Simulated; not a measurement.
**KCl (Sylvite): convergence and level of theory in optics**

Aim: to see which settings the spectrum of KCl (Sylvite) depends on, and what each costs.

Main program and level: unnamed code; DFT, PBE, plane-wave PAW, default files, scalar-relativistic, independent-particle optical response without local fields.

## 1. Starting point

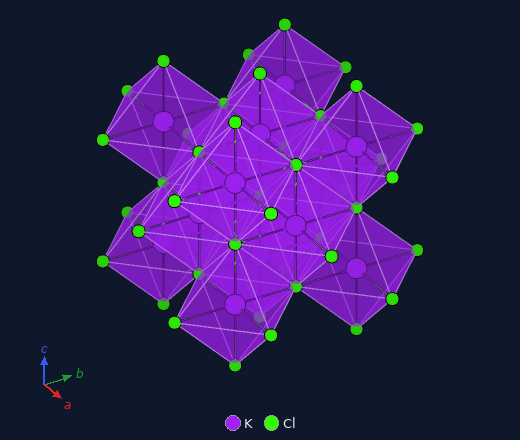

The starting structure, seen from a free direction (potassium purple, chlorine green). This picture shows the conventional cell, with its axes. Some periodic images of atoms are drawn too.

## 2. Spectrum

With the density converged, the vertical transitions are summed over the zone.

File input.yaml:

```yaml
crystal:
  lattice:
    - [0.0, 3.14647, 3.14647]
    - [3.14647, 0.0, 3.14647]
    - [3.14647, 3.14647, 0.0]
  atoms:
    - { symbol: K, position: [0.0, 0.0, 0.0] }
    - { symbol: Cl, position: [0.5, 0.5, 0.5] }
kpoints:
  mp_grid: { grid: [6, 6, 6] }
scf:
  occupations: { method: fixed }
hamiltonian:
  xc: pbe
  pseudopotentials: { kind: paw }
output:
  optics:
    e_range: [0, 22]
    de: 0.05
    sigma: 0.1
    nscf_kmesh: { grid: [10, 10, 10] }
    bands: { spectra_wanted_up_to: 22 }
```

On the command line:

```
$ dft run input.yaml --threads 4 --pin off --max-ram 8192MiB --backend cpu --events-out ev --progress --plain --runs-dir out
```

Numbers of over 12 decimals in the logs are rounded to 6 here.

What it wrote:

```text
[...]
Crystal: 2 atoms, lattice volume = 62.302 Å³
Basis set: ecut = 420 eV, 1243 PW (Γ)
Bands: 12, of which v1, the nominal top of the filled ones, is band 8 counted from 1 (7 counted from 0)
[...]
Space group: Fm-3m (ITA 225), of the structure as read, at distance tolerance 4.0e-5 Å
k-points: 16 of 216
[...]
preconditioner: auto → none  [insulator: Δε(μ)=5.182 eV  Ē_g=15.282 eV  n_scr=14 (ndim 8)  ℏωp=17.6 eV  f_vac=0.081  ε∞_Penn≈2.3]
[...]
SCF 1 converged in 9 iterations: F = -2621.220070 eV  dr2 = 9.86e-13
[...]
SCF converged after 9 iterations
Free energy (F): -2621.220070 eV
[...]
Fermi energy:    0.853514 eV
[...]
(head of the table of spectra)
# eps_inf(xx yy zz) = 2.568317 2.568317 2.568317
# eps_inf_bands = all
# eps_inf_summed_bands(xx yy zz) = 2.559197 2.559197 2.559197
# eps_inf_completed(xx yy zz) = 2.568317 2.568317 2.568317
# k_sum = mesh_cells
# eps2_relative_error = 0.0005
# eps_inf_relative_error = 0.0045
# f_sum_n_eff(xx yy zz) = 12.215613 12.215613 12.215613 of n_electrons = 16.000000
# f_sum_n_eff_momentum_only(xx yy zz) = 15.071514 15.071514 15.071514
# n_bands = 38
# n_bands_set_by = photon_energy
# valid_up_to_ev = 31.138923
# evaluated_top_ev = 64.900000
# all_electron_strengths = true
# band_completion = completed
# lanczos_steps = 4
# wanted_up_to_ev = 22.000000
# change_inside_cells = 0.0000 (estimated)
```

Wall time 2.5 s (4 threads of AMD EPYC 9R45, shared host); peak memory 0.76 GiB.

Numbers from this step:

| Property | Result |
| --- | --- |
| electronic dielectric constant ε∞, mean over x, y and z (by symmetry where fewer were run) | 2.568 |
| absorption onset, first axis (α over 10⁴ cm⁻¹, or the direct gap if that lies higher) | 5.189 eV |
| main peak of Im epsilon, first axis | 10.20 eV |
| least direct gap on the mesh | 5.189 eV |
| bands summed | 38 |
| spectra valid up to | 31.14 eV |
| program's estimate of the k-sum error in Im epsilon | 0.05 % |
| electrons in the f-sum | 12.22 |

The Im ε, any direction has structure finer than the step of the table below, so its rows give means over 2 eV, whole bins alone (the curve runs from 0 to 22 eV). Peaks (eV: height): 8.0: 4.59, 10.2: 4.93, 13.4: 1.21, 15.8: 2.50, 18.8: 1.42, 20.9: 2.70.

Table of Im ε, any direction by photon energy; means over each step:

| photon energy (eV) | Im ε, any direction |
| --- | --- |
| 4 | 5.3e-6 |
| 6 | 0.643 |
| 8 | 2.87 |
| 10 | 2.92 |
| 12 | 1.19 |
| 14 | 0.689 |
| 16 | 1.47 |
| 18 | 0.882 |
| 20 | 1.36 |

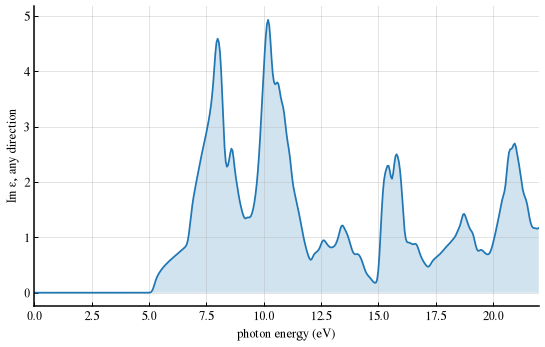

Im ε, any direction against photon energy.

## 3. Sum at the mesh points, 10×10×10

How good is the plain sum over mesh points?

input.yaml, as its differences from that of step 2:

```diff
@@ -21,2 +21,3 @@
     nscf_kmesh: { grid: [10, 10, 10] }
+    kdotp_interpolation: "off"
     bands: { spectra_wanted_up_to: 22 }
```

What it wrote:

```text
[...]
Crystal: 2 atoms, lattice volume = 62.302 Å³
Basis set: ecut = 420 eV, 1243 PW (Γ)
Bands: 12, of which v1, the nominal top of the filled ones, is band 8 counted from 1 (7 counted from 0)
[...]
k-points: 16 of 216
[...]
SCF 1 converged in 9 iterations: F = -2621.220070 eV  dr2 = 9.86e-13
[...]
SCF converged after 9 iterations
Free energy (F): -2621.220070 eV
[...]
Fermi energy:    0.853514 eV
[...]
(head of the table of spectra)
# eps_inf(xx yy zz) = 2.568443 2.568443 2.568443
# eps_inf_bands = all
# eps_inf_summed_bands(xx yy zz) = 2.559436 2.559436 2.559436
# eps_inf_completed(xx yy zz) = 2.568443 2.568443 2.568443
# k_sum = mesh_points (output.optics.kdotp_interpolation: off)
# eps_inf_relative_error = 0.0030
# f_sum_n_eff(xx yy zz) = 12.216580 12.216580 12.216580 of n_electrons = 16.000000
# f_sum_n_eff_momentum_only(xx yy zz) = 15.070418 15.070418 15.070418
# n_bands = 38
# n_bands_set_by = photon_energy
# valid_up_to_ev = 31.244764
# evaluated_top_ev = 64.900000
# all_electron_strengths = true
# band_completion = completed
# lanczos_steps = 5
# wanted_up_to_ev = 22.000000
```

The job ended after 1.4 s (4 threads; peak memory 0.43 GiB).

This step gave:

```
centre of weight of the strongest loss peak in the window : 11.91 eV
spectra valid up to                                       : 31.24 eV
```

The sum runs over mesh points 0.17 Å⁻¹ apart with no interpolation, so peaks are partly noise of the mesh and static values carry its error.

The Im ε has structure finer than the step of the table below, so its rows give means over 1 eV, whole bins alone (the curve runs from 0 to 22 eV). Peaks (eV: height): base run 8.0: 4.59, 10.2: 4.93, 13.4: 1.21, 15.8: 2.50, 18.8: 1.42, 20.9: 2.70; sum at the mesh points, 10×10×10 7.5: 4.15, 8.0: 6.30, 8.6: 3.18, 9.0: 2.26, 10.2: 5.71, 15.8: 2.89, 20.9: 2.87.

The runs together. Table of Im ε by photon energy; means over each step:

| photon energy (eV) | base run | sum at the mesh points, 10×10×10 |
| --- | --- | --- |
| 4 | 0 | 0 |
| 5 | 0.0840 | 0.0902 |
| 6 | 0.607 | 0.544 |
| 7 | 1.78 | 1.90 |
| 8 | 3.46 | 3.39 |
| 9 | 1.79 | 1.78 |
| 10 | 3.39 | 3.42 |
| 11 | 2.82 | 2.79 |
| 12 | 0.864 | 0.881 |
| 13 | 0.947 | 0.925 |
| 14 | 0.749 | 0.770 |
| 15 | 0.989 | 0.989 |
| 16 | 1.69 | 1.69 |
| 17 | 0.645 | 0.663 |
| 18 | 0.850 | 0.848 |
| 19 | 1.10 | 1.09 |
| 20 | 1.05 | 1.05 |
| 21 | 2.25 | 2.26 |

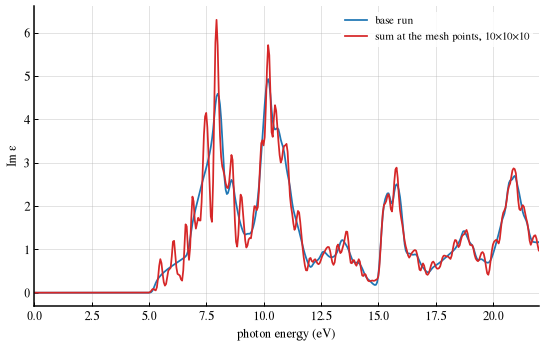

Im ε against photon energy.

ε∞ stays at 2.57 and the least direct gap stays at 5.19 eV, in 55 % of the base run's time.

## 4. Norm-conserving files

Against step 2, at the same geometry, the potentials and the cutoff change.

Another family of potentials for the same physics.

This step: DFT, PBE, plane waves, norm-conserving files, scalar-relativistic, independent-particle optical response without local fields.

input.yaml, as its differences from that of step 3:

```diff
@@ -14,3 +14,3 @@
   xc: pbe
-  pseudopotentials: { kind: paw }
+  pseudopotentials: { kind: nc }
 output:
@@ -21,3 +21,2 @@
     nscf_kmesh: { grid: [10, 10, 10] }
-    kdotp_interpolation: "off"
     bands: { spectra_wanted_up_to: 22 }
```

The cutoff isn't typed and follows the default for these files.

What it wrote:

```text
[...]
Crystal: 2 atoms, lattice volume = 62.302 Å³
Basis set: ecut = 850 eV, 3479 PW (Γ)
Bands: 12, of which v1, the nominal top of the filled ones, is band 8 counted from 1 (7 counted from 0)
[...]
k-points: 16 of 216
[...]
SCF 1 converged in 7 iterations: F = -1219.253239 eV  dr2 = 2.09e-8
[...]
SCF converged after 7 iterations
Free energy (F): -1219.253239 eV
[...]
Fermi energy:    0.911386 eV
[...]
(head of the table of spectra)
# eps_inf(xx yy zz) = 2.578403 2.578403 2.578403
# eps_inf_bands = all
# eps_inf_summed_bands(xx yy zz) = 2.571760 2.571760 2.571760
# eps_inf_completed(xx yy zz) = 2.578403 2.578403 2.578403
# k_sum = mesh_cells
# eps2_relative_error = 0.0005
# eps_inf_relative_error = 0.0043
# f_sum_n_eff(xx yy zz) = 12.455676 12.455676 12.455676 of n_electrons = 16.000000
# f_sum_n_eff_momentum_only(xx yy zz) = 18.098464 18.098464 18.098464
# n_bands = 38
# n_bands_set_by = photon_energy
# valid_up_to_ev = 31.139837
# evaluated_top_ev = 64.850000
# band_completion = completed
# lanczos_steps = 5
# wanted_up_to_ev = 22.000000
# change_inside_cells = 0.0000 (estimated)
```

Elapsed: 3.5 s, on 4 threads; peak memory 0.93 GiB; 13 s of CPU time.

This step gave:

- electronic dielectric constant ε∞, mean over x, y and z (by symmetry where fewer were run): 2.578
- absorption onset, first axis (α over 10⁴ cm⁻¹, or the direct gap if that lies higher): 5.190 eV
- least direct gap on the mesh: 5.190 eV
- spectra valid up to: 31.14 eV
- electrons in the f-sum: 12.46

The Im ε has structure finer than the step of the table below, so its rows give means over 1 eV, whole bins alone (the curve runs from 0 to 22 eV). Peaks (eV: height): base run 8.0: 4.59, 10.2: 4.93, 13.4: 1.21, 15.8: 2.50, 18.8: 1.42, 20.9: 2.70; norm-conserving files 8.0: 4.58, 10.2: 4.95, 13.4: 1.23, 15.8: 2.55, 18.8: 1.46, 20.9: 2.77.

The runs together. Table of Im ε by photon energy; means over each step:

| photon energy (eV) | base run | norm-conserving files |
| --- | --- | --- |
| 4 | 0 | 0 |
| 5 | 0.0840 | 0.0834 |
| 6 | 0.607 | 0.603 |
| 7 | 1.78 | 1.78 |
| 8 | 3.46 | 3.46 |
| 9 | 1.79 | 1.79 |
| 10 | 3.39 | 3.40 |
| 11 | 2.82 | 2.83 |
| 12 | 0.864 | 0.872 |
| 13 | 0.947 | 0.957 |
| 14 | 0.749 | 0.760 |
| 15 | 0.989 | 1.00 |
| 16 | 1.69 | 1.73 |
| 17 | 0.645 | 0.655 |
| 18 | 0.850 | 0.862 |
| 19 | 1.10 | 1.12 |
| 20 | 1.05 | 1.07 |
| 21 | 2.25 | 2.30 |

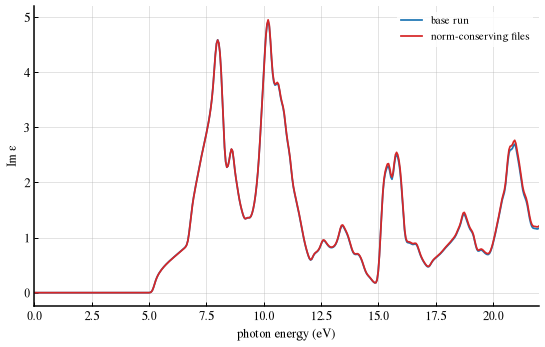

Im ε, plotted against photon energy.

ε∞ goes from 2.57 to 2.58, the least direct gap stays at 5.19 eV, the onset stays at 5.19 eV and the main peak stays at 10.2 eV, at 1.4 times the base run's time.

## 5. Runs side by side

Times are for 4 threads of AMD EPYC 9R45, shared host. The series side by side:

| no. | run | electronic dielectric constant ε∞, mean over x, y and z (by symmetry where fewer were run) | least direct gap on the mesh (eV) | time | memory (GiB) |
| --- | --- | --- | --- | --- | --- |
| 1 | spectrum | 2.568 | 5.189 | 2.5 s | 0.76 |
| 2 | sum at the mesh points, 10×10×10 (k not converged) | 2.568 | 5.189 | 1.4 s | 0.43 |
| 3 | norm-conserving files | 2.578 | 5.190 | 3.5 s | 0.93 |

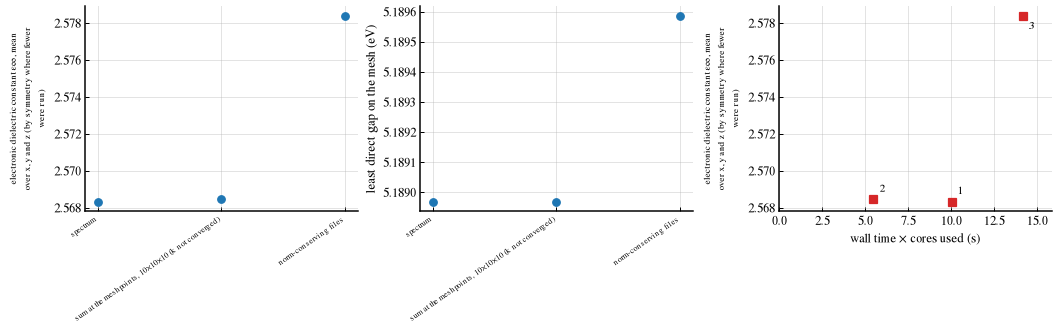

The series as plots; the last panel sets the first result against cost, with the runs numbered as in the table.

## 6. Summary of results

```json
{
  "electronic dielectric constant ε∞, mean over x, y and z (by symmetry where fewer were run) (independent particles)": "2.57",
  "absorption onset, first axis (α over 10⁴ cm⁻¹, or the direct gap if that lies higher)": "5.19 eV",
  "main peak of Im epsilon, first axis": "10.2 eV"
}
```

ε∞ changes by under 1 % in “norm-conserving files” and “sum at the mesh points, 10×10×10”. Absorption passes 10⁴ cm⁻¹ from the direct gap on, 5.19 eV, in the ultraviolet, so the visible is passed. Excitons and phonon-assisted transitions are missing, and so are local fields; PBE gaps are as a rule too small, which pulls the onset down and ε∞ up. In the base run ε includes the program's bounded estimate of what the bands above those summed add.

[Logs are printed without paths, hosts, clocks, repeated set-up lines and the standing remarks that a program may print on its own settings, such as how far it seeks lower states.]

[Hosts, paths, dates, database ids (printed as entryN), source tags and the programs' standing remarks are cut or masked in the printed files.]
